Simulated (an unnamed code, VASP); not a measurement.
# CdGeAs2 in two plane-wave programs

Wanted: the spread between two codes on one cell, functional and k mesh.

Main program and level: unnamed code; plane waves, with VASP 6.6.1 beside it; single point at PBE.

## (1) The starting structure

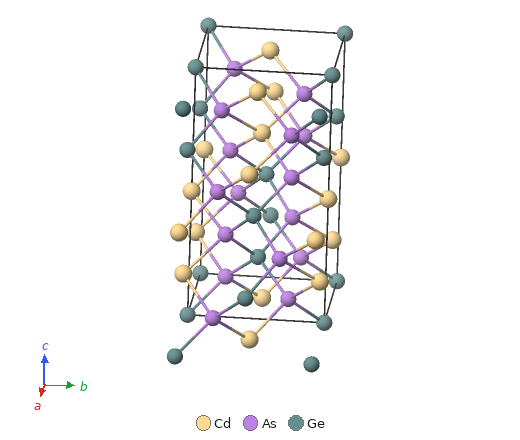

The cell as given, slightly off an axis (cadmium orange, arsenic purple, germanium teal). 2×1×1 cells are drawn. This picture shows the conventional cell, with its axes. Bonds to atoms that aren't drawn are left out. Some periodic images of atoms are drawn too.

## (2) the unnamed code: single point, PBE

The unnamed code runs on its default PAW (the set named soft_2) files.

With cell and atoms fixed, the geometry can't cause a difference; cores, projectors, grids and the points listed under the comparison can.

The input, input.yaml:

```yaml
crystal:
  lattice:
    - [-2.9888745628, 2.9888745628, 5.6642966801]
    - [2.9888745628, -2.9888745628, 5.6642966801]
    - [2.9888745628, 2.9888745628, -5.6642966801]
  atoms:
    - { symbol: Cd, position: [0.5, 0.5, 0.0] }
    - { symbol: Cd, position: [0.25, 0.75, 0.5] }
    - { symbol: As, position: [0.09621757, 0.125, 0.47121757] }
    - { symbol: As, position: [0.375, 0.90378243, 0.02878243] }
    - { symbol: As, position: [0.65378243, 0.625, 0.52878243] }
    - { symbol: As, position: [0.875, 0.34621757, 0.97121757] }
    - { symbol: Ge, position: [0.75, 0.25, 0.5] }
    - { symbol: Ge, position: [0.0, 0.0, 0.0] }
hamiltonian:
  xc: pbe
  pseudopotentials: { kind: paw }
kpoints:
  mp_grid: { grid: [6, 6, 6] }
scf:
  occupations: { method: fermi_dirac, width: 0.05 }
  n_extra_bands: 6
output:
  forces: true
  stress: true
  eigenvalues: true
```

Started as:

```console
$ dft run input.yaml --threads 4 --pin off --max-ram 9216MiB --backend cpu --events-out ev --progress --plain --runs-dir out
```

Numbers of over 12 decimals in the logs are rounded to 6 here.

What it wrote:

```text
scf.n_extra_bands = 6 over 64 filled bands (N_el = 128.0): the run solves 70 bands
Engine: dft, aarch64-unknown-linux-gnu
Pseudopotentials: kind: paw
Pseudopotential: Cd, paw, valence charge 20, recommended cutoff 420 eV (normal), Cd.paw
Pseudopotential: As, paw, valence charge 15, recommended cutoff 420 eV (normal), As.paw
Pseudopotential: Ge, paw, valence charge 14, recommended cutoff 420 eV (normal), Ge.paw
Functional definition: PBE
  parameter kappa = 0.804
  parameter beta = 0.066725
  exchange = pbe_x(kappa = kappa, mu = beta*pi^2/3)
  correlation = pbe_c(beta = beta)
Crystal: 8 atoms, lattice volume = 202.405 Å³
Basis set: ecut = 420 eV, 3943 PW (Γ), exchange–correlation on 96×96×96 points (8 copies of the dense FFT grid, shifted against one another)
Bands: 70, of which v1, the nominal top of the filled ones, is band 64 counted from 1 (63 counted from 0)
Symmetry: 8 space group operations
Space group: I-42d (ITA 122), of the structure as read, at distance tolerance 5.9e-5 Å
k-points: 30 of 216 (time reversal used)
Non-local potential: Cd, projectors of the file, l = 0: 3, l = 1: 2, l = 2: 2, l = 3: 1
Non-local potential: As, projectors of the file, l = 0: 2, l = 1: 2, l = 2: 3, l = 3: 1
Non-local potential: Ge, projectors of the file, l = 0: 2, l = 1: 2, l = 2: 3, l = 3: 1
PAW form: soft (Blöchl's): semilocal exchange-correlation on the pseudo side does not see the compensation charge
PAW one-centre angular grid: Cd, 590 points (default); XC on 64 Gauss nodes
PAW one-centre angular grid: As, 590 points (default); XC on 64 Gauss nodes
PAW one-centre angular grid: Ge, 590 points (default); XC on 64 Gauss nodes
Initial density: superposition of atomic densities (neutral atoms: chi_scale 0, normalization atom), corrected by the library's trained network
Initial wavefunctions: pseudopotential atomic-orbital guess
Functional: x = pbe(κ = 0.804, μ = 0.219515), c = pbe(β = 0.066725)
SCF iter   1: F=—  HF=-44524.141034 eV  |F-HF|=—  |Δ(HF+E_count)|=         —  Δρ=1.27e-3  dr2=5.23e-3  ethr=1.77e-3  ⟨swp⟩=6.0  Hψ=7316  notcnv=0
preconditioner: auto → Resta (q_TF=auto, 2.528 Å⁻¹)  ε∞=5.4  [insulator: Δε(μ)=0.192 eV  Ē_g=8.973 eV  σ=0.050 eV  W_gap=0.60  n_scr=60 (ndim 8)  ℏωp=18.8 eV  f_vac=0.125  D(μ)=0.11/eV (n_scr^D=0)  ε∞_Penn≈5.4]
SCF iter   2: F=—  HF=-44524.142246 eV  |F-HF|=—  |Δ(HF+E_count)|=   1.21e-3  Δρ=6.81e-4  dr2=1.39e-3  ethr=4.08e-6  ⟨swp⟩=2.0  Hψ=3360  notcnv=0
SCF iter   3: F=—  HF=-44524.142179 eV  |F-HF|=—  |Δ(HF+E_count)|=   6.75e-5  Δρ=2.26e-4  dr2=1.47e-4  ethr=1.09e-6  ⟨swp⟩=2.9  Hψ=3861  notcnv=0
SCF iter   4: F=—  HF=-44524.142187 eV  |F-HF|=—  |Δ(HF+E_count)|=   7.90e-6  Δρ=9.85e-5  dr2=2.66e-5  ethr=1.15e-7  ⟨swp⟩=2.0  Hψ=3753  notcnv=0
SCF iter   5: F=—  HF=-44524.142216 eV  |F-HF|=—  |Δ(HF+E_count)|=   2.96e-5  Δρ=3.31e-5  dr2=3.74e-6  ethr=2.08e-8  ⟨swp⟩=2.0  Hψ=3153  notcnv=0
SCF iter   6: F=—  HF=-44524.142219 eV  |F-HF|=—  |Δ(HF+E_count)|=   3.02e-6  Δρ=1.90e-5  dr2=5.28e-7  ethr=2.93e-9  ⟨swp⟩=2.1  Hψ=3606  notcnv=0
SCF iter   7: F=-44524.142220 eV  HF=-44524.142220 eV  |F-HF|=1.17e-7  |Δ(HF+E_count)|=   3.83e-7  Δρ=6.68e-6  dr2=8.20e-8  ethr=7.81e-11  ⟨swp⟩=6.7  Hψ=8227  notcnv=0
SCF 1 converged in 7 iterations: F = -44524.142220 eV  dr2 = 8.20e-8
  greatest PAW one-centre occupation: 1.000 electrons in one spin orbital (limit 2), on the Cd atom at site 1 (counted from 0), in its partial waves of l = 0
SCF converged after 7 iterations
Free energy (F): -44524.142220 eV
Harris-Foulkes:  -44524.142220 eV  (|F-HF|=1.17e-7)
Internal energy: -44524.141076 eV  (E = F + TS)
E sigma→0 (E₀):  -44524.141648 eV
Entropy (-TS):   -0.001144 eV (-0.143 meV/atom)
Fermi energy:    8.560307 eV
--- Per-component energies (eV) ---
  E_band       = -2322.569295
  E_kinetic    = 1643.964218
  E_local      = -20028.540922  (includes V_loc(G=0)·N_el)
  E_nonlocal   = -1779.576709
  E_hartree    = 9753.235983
  E_xc         = -821.266384
  E_vxc        = -889.233784  (∫ρ·V_xc dr)
  E_paw        = -19545.816175  (= ΣΔE_a)
  E_vpaw       = -775.667181  (= ΣTr[D̂ρ^β])
  E_aug_tail   = 0.000643  (compensation charges beyond the density's cutoff)
  E_ewald      = -13746.141730
  E_smearing   = -0.001144  (= −TS)
  E_closure    = 0.000000  (closes the sum)
  Σ components = -44524.142220   (vs F -44524.142220, Δ=0.00e0)
--- Forces (eV/Å), atoms counted from 1 ---
  atom   1  Cd    -0.00000000     0.00000000     0.00000000
  atom   2  Cd    -0.00000000    -0.00000000     0.00000000
  atom   3  As    -0.00000000     0.14255566    -0.00000000
  atom   4  As    -0.14255566     0.00000000    -0.00000000
  atom   5  As     0.00000000    -0.14255566     0.00000000
  atom   6  As     0.14255566    -0.00000000     0.00000000
  atom   7  Ge    -0.00000000    -0.00000000    -0.00000000
  atom   8  Ge    -0.00000000     0.00000000    -0.00000000
  max |Σ_I F_I| component: 3.47e-17 eV/Å
--- Stress (GPa, compression-positive) ---
        2.215623      -0.000000       0.000000
        0.000000       2.215623      -0.000000
        0.000000      -0.000000       2.108530
  P = ⅓ Tr σ = 2.1799 GPa (21.799 kbar)
--- Band table (eV; the first three rows and the last of 30) ---
  k-point 0: bands = [... 60 lower, 6.3992, 8.2931, 8.3706, 8.3706, 8.5850, 9.8604, 10.2570, 11.4088, ... 2 higher]
  k-point 1: bands = [... 60 lower, 6.4917, 6.8751, 7.9822, 8.2660, 9.6793, 10.1449, 11.2430, 11.3170, ... 2 higher]
  k-point 2: bands = [... 60 lower, 6.9439, 6.9490, 7.5465, 8.0367, 9.9560, 10.0550, 10.8663, 11.2787, ... 2 higher]
  k-point 29: bands = [... 60 lower, 6.6695, 6.6695, 7.5308, 7.5308, 9.9246, 9.9246, 10.1636, 10.1636, ... 2 higher]
```

Elapsed: 7.6 s, on 4 threads of Arm Neoverse V2, shared host; peak memory 0.79 GiB; 29 s of CPU time.

The run ends at a pressure of 2.18 GPa, with forces up to 0.14 eV/Å.

## (3) VASP: single point, PBE

The same cell, functional, mesh and smearing now go to VASP, with its own data sets and cutoff.

Lines of VASP's logs that name or quote its potential files are left out.

The input, INCAR:

```
SYSTEM = CdGeAs2
PREC = Accurate
ENCUT = 410
EDIFF = 1E-06
NELM = 100
ISMEAR = -1
SIGMA = 0.05
LREAL = .FALSE.
ALGO = Normal
GGA = PE
NBANDS = 44
LORBIT = 11
LWAVE = .FALSE.
LCHARG = .FALSE.
KPAR = 4
ISIF = 2
```

The input, POSCAR:

```
CdGeAs2
1.0
   -2.9888745628      2.9888745628      5.6642966801
    2.9888745628     -2.9888745628      5.6642966801
    2.9888745628      2.9888745628     -5.6642966801
Cd As Ge
2 4 2
Direct
    0.5000000000      0.5000000000      0.0000000000
    0.2500000000      0.7500000000      0.5000000000
    0.0962175700      0.1250000000      0.4712175700
    0.3750000000      0.9037824300      0.0287824300
    0.6537824300      0.6250000000      0.5287824300
    0.8750000000      0.3462175700      0.9712175700
    0.7500000000      0.2500000000      0.5000000000
    0.0000000000      0.0000000000      0.0000000000
```

The input, KPOINTS:

```
Automatic mesh
0
Gamma
6 6 6
0 0 0
```

PAW data sets: Cd, As and Ge_d (PBE family, release 64).

Started as:

```console
$ mpirun -np 4 vasp_std
```

What it wrote:

```text
[banner, memory and clock lines left out]
running    4 mpi-ranks, on    1 nodes
 distrk:  each k-point on    1 cores,    4 groups
 distr:  one band on    1 cores,    1 groups

 POSCAR found type information on POSCAR CdAsGe
 POSCAR found :  3 types and       8 ions
 LDA part: xc-table for (Slater+PW92), standard interpolation
 POSCAR, INCAR and KPOINTS ok, starting setup
 FFT: planning ... GRIDC
 FFT: planning ... GRID_SOFT
 FFT: planning ... GRID
 WAVECAR not read
 entering main loop
       N       E                     dE             d eps       ncg     rms          rms(c)
DAV:   1     0.635143650277E+03    0.63514E+03   -0.29325E+04  3364   0.232E+03
DAV:   2     0.672928070730E+02   -0.56785E+03   -0.55080E+03  2672   0.728E+02
DAV:   3    -0.254326964678E+02   -0.92726E+02   -0.91478E+02  2992   0.167E+02
DAV:   4    -0.306618972237E+02   -0.52292E+01   -0.52098E+01  3148   0.465E+01
DAV:   5    -0.307706311222E+02   -0.10873E+00   -0.10865E+00  3076   0.680E+00    0.855E+00
DAV:   6    -0.299692148908E+02    0.80142E+00   -0.17380E+00  3036   0.104E+01    0.664E+00
DAV:   7    -0.298920545653E+02    0.77160E-01   -0.80466E-01  3184   0.360E+00    0.255E+00
DAV:   8    -0.298909478867E+02    0.11067E-02   -0.10113E-01  2968   0.253E+00    0.554E-01
DAV:   9    -0.298914923792E+02   -0.54449E-03   -0.15922E-02  3048   0.125E+00    0.135E-01
DAV:  10    -0.298912849670E+02    0.20741E-03   -0.27009E-03  2916   0.443E-01    0.552E-02
DAV:  11    -0.298915026370E+02   -0.21767E-03   -0.94004E-04  3212   0.151E-01    0.378E-02
DAV:  12    -0.298914652155E+02    0.37422E-04   -0.19934E-04  2656   0.111E-01    0.191E-02
DAV:  13    -0.298914747638E+02   -0.95482E-05   -0.19897E-05  2632   0.331E-02    0.113E-02
DAV:  14    -0.298914711061E+02    0.36576E-05   -0.15956E-05  2844   0.342E-02    0.830E-04
DAV:  15    -0.298914712534E+02   -0.14734E-06   -0.25670E-06  2468   0.697E-03
   1 F= -.29891471E+02 E0= -.29890898E+02  d E =-.114743E-02
```

From OUTCAR (step 3):

```text
ion  position               nearest neighbor table
   1  0.500  0.500  0.000-   5 2.65   4 2.65   6 2.65   3 2.65
   2  0.250  0.750  0.500-   4 2.65   3 2.65   5 2.65   6 2.65
   3  0.096  0.125  0.471-   7 2.45   8 2.45   1 2.65   2 2.65
   4  0.375  0.904  0.029-   7 2.45   8 2.45   1 2.65   2 2.65
   5  0.654  0.625  0.529-   8 2.45   7 2.45   2 2.65   1 2.65
   6  0.875  0.346  0.971-   7 2.45   8 2.45   2 2.65   1 2.65
   7  0.750  0.250  0.500-   4 2.45   3 2.45   5 2.45   6 2.45
   8  0.000  0.000  0.000-   5 2.45   4 2.45   3 2.45   6 2.45

  LATTYP: Found a body centered tetragonal cell.
 ALAT       =     5.9777491256
 C/A-ratio  =     1.8951269319

 Subroutine GETGRP returns: Found  8 space group operations
 (whereof  4 operations were pure point group operations)

The static configuration has the point symmetry S_4 .
 The point group associated with its full space group is D_2d.

 Found     30 irreducible k-points:

   k-points           NKPTS =     30   k-points in BZ     NKDIM =     30   number of bands    NBANDS=     44

   dimension x,y,z NGX =    48 NGY =   48 NGZ =   48
   dimension x,y,z NGXF=    96 NGYF=   96 NGZF=   96

   ENCUT  =  410.0 eV  30.13 Ry    5.49 a.u.  11.67 11.67 11.67*2*pi/ulx,y,z

   NELECT =      72.0000    total number of electrons

 k-points in reciprocal lattice and weights: Automatic mesh
   0.00000000  0.00000000  0.00000000       0.005
   0.16666667 -0.00000000  0.00000000       0.037
   0.33333333 -0.00000000  0.00000000       0.037
   0.50000000 -0.00000000  0.00000000       0.019
   0.16666667  0.16666667  0.00000000       0.037
   0.33333333  0.16666667  0.00000000       0.074
   0.50000000  0.16666667  0.00000000       0.074
  -0.33333333  0.16666667 -0.00000000       0.074
  -0.16666667  0.16666667  0.00000000       0.019
[...]
-0.33333333 -0.33333333  0.33333333       0.009
   0.50000000  0.50000000  0.50000000       0.005

 average (electrostatic) potential at core
       1 -38.6375       2 -38.6375       3 -51.4368       4 -51.4368       5 -51.4368
       6 -51.4368       7 -76.5869       8 -76.5869

 E-fermi :   3.0116

 k-point     1 :       0.0000    0.0000    0.0000
  band No.  band energies     occupation
    ...
     33       0.8480      2.00000
     34       2.7437      1.99063
     35       2.8238      1.95437
     36       2.8238      1.95437
     37       3.0361      0.76056
     38       4.3039      0.00000
     39       4.7002      0.00000
     40       5.8508      0.00000
     41       5.8508      0.00000
     42       6.2860      0.00000
    ...

 k-point     2 :       0.1667   -0.0000    0.0000
  band No.  band energies     occupation
    ...
     32       0.8174      2.00000
     33       0.9649      2.00000
     34       1.4203      2.00000
     35       2.5090      1.99991
     36       2.8470      1.92833
     37       3.9831      0.00000
     38       4.7246      0.00000
     39       5.1101      0.00000
     40       5.5774      0.00000
     41       5.9116      0.00000
    ...

 k-point     3 :       0.3333   -0.0000    0.0000
  band No.  band energies     occupation
    ...
     32       0.1879      2.00000
     33       0.8241      2.00000
     34       1.4982      2.00000
     35       1.9413      2.00000
     36       2.5471      1.99982
     37       4.5576      0.00000
     38       4.9000      0.00000
     39       5.6317      0.00000
     40       5.9337      0.00000
     41       6.0592      0.00000
    ...

  Total        2.7436704      2.7436704      2.5949681      0.0000000      0.0000000      0.0000000
  in kB       21.7180665     21.7180665     20.5409838      0.0000000      0.0000000      0.0000000
  external PRESSURE =      21.3257056 kB  Pullay stress =       0.0000000 kB

  energy-cutoff  :      410.00
  volume of cell :      202.41
      direct lattice vectors                 reciprocal lattice vectors
    -2.988874563  2.988874563  5.664296680     0.000000000  0.167287047  0.088272212
     2.988874563 -2.988874563  5.664296680     0.167287047  0.000000000  0.088272212
     2.988874563  2.988874563 -5.664296680     0.167287047  0.167287047  0.000000000

 POSITION                                       TOTAL-FORCE (eV/Angst)
 -----------------------------------------------------------------------------------
      0.00000      0.00000      5.66430         0.000000      0.000000     -0.000000
      2.98887     -0.00000      2.83215        -0.000000      0.000000      0.000000
      1.49444      1.32238     -1.41607         0.000000      0.130655      0.000000
      1.66649     -1.49444      7.08037        -0.130655      0.000000     -0.000000
      1.49444      1.66649      4.24822         0.000000     -0.130655     -0.000000
      1.32238      4.48331      1.41607         0.130655      0.000000      0.000000
     -0.00000      2.98887      2.83215         0.000000      0.000000      0.000000
      0.00000      0.00000      0.00000        -0.000000      0.000000      0.000000
 -----------------------------------------------------------------------------------
    total drift:                               -0.000006     -0.000006     -0.000001

  FREE ENERGIE OF THE ION-ELECTRON SYSTEM (eV)
  ---------------------------------------------------
  free  energy   TOTEN  =       -29.8914712534 eV

  energy  without entropy=      -29.8903238218  energy(sigma->0) =      -29.89089754

 total charge
# of ion       s       p       d       tot
------------------------------------------
    1        0.493   0.349   9.510  10.352
    2        0.493   0.349   9.510  10.352
    3        1.232   1.527   0.031   2.789
    4        1.232   1.527   0.031   2.789
    5        1.232   1.527   0.031   2.789
    6        1.232   1.527   0.031   2.789
    7        1.130   1.153  10.056  12.339
    8        1.130   1.153  10.056  12.339
--------------------------------------------------
tot          8.172   9.111  39.256  56.539

[... 3 further parts left out ...]
```

The run ends at a pressure of 2.13 GPa, with forces up to 0.13 eV/Å.

## (4) Side by side

Known differences besides the PAW data sets themselves: the data sets hold 128 valence electrons in the unnamed code (default PAW (the set named soft_2) files) and 72 in VASP; the cutoff is 420 eV in the unnamed code and 410 eV in VASP; VASP leaves aspherical gradient terms in its spheres out (LASPH is not set), the unnamed code keeps them. Total energies have different zeros and are not compared.

Both answers:

```csv
quantity,unnamed code,VASP,difference
pressure (GPa),2.18,2.13,+0.05
gap on the k mesh (eV),0.189,0.189,0.000
```

Forces (eV/Å; atoms numbered as in POSCAR):

```csv
atom,"unnamed code x, y, z","VASP x, y, z"
Cd1,"0.000, 0.000, 0.000","0.000, 0.000, 0.000"
Cd2,"0.000, 0.000, 0.000","0.000, 0.000, 0.000"
As3,"0.000, 0.143, 0.000","0.000, 0.131, 0.000"
As4,"-0.143, 0.000, 0.000","-0.131, 0.000, 0.000"
As5,"0.000, -0.143, 0.000","0.000, -0.131, 0.000"
As6,"0.143, 0.000, 0.000","0.131, 0.000, 0.000"
Ge7,"0.000, 0.000, 0.000","0.000, 0.000, 0.000"
Ge8,"0.000, 0.000, 0.000","0.000, 0.000, 0.000"
```

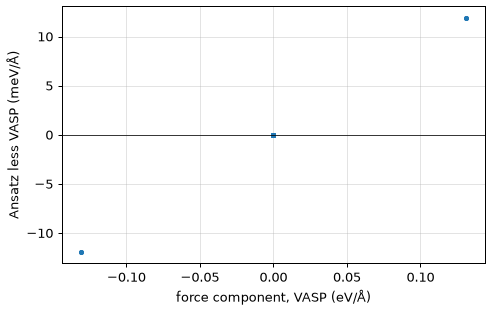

Difference of the force components against their size.

The forces differ by 4.9 meV/Å r.m.s., which is 9.1 % of the r.m.s. force of 0.05 eV/Å (both taken over all components). The unnamed code's pressure holds a Pulay correction of 0.03 GPa; VASP's holds none.

## (5) Outcome

| Property | Result |
| --- | --- |
| r.m.s. force difference (single point, PBE) | 4.9 meV/Å |

**Reading.** The r.m.s. force difference is 4.9 meV/Å (single point, PBE), within the 12 meV/Å picked in this series as the mark of a large difference. How closely two codes agree says nothing of how well the functional describes the real material.

[Lines on the potential files, build, host, timing and source positions are cut from VASP's logs without a mark.]

[Logs are printed without paths, hosts, clocks, repeated set-up lines and the standing remarks that a program may print on its own settings, such as how far it seeks lower states.]

[Hosts, paths, dates, database ids (printed as entryN), source tags and the programs' standing remarks are cut or masked in the printed files.]
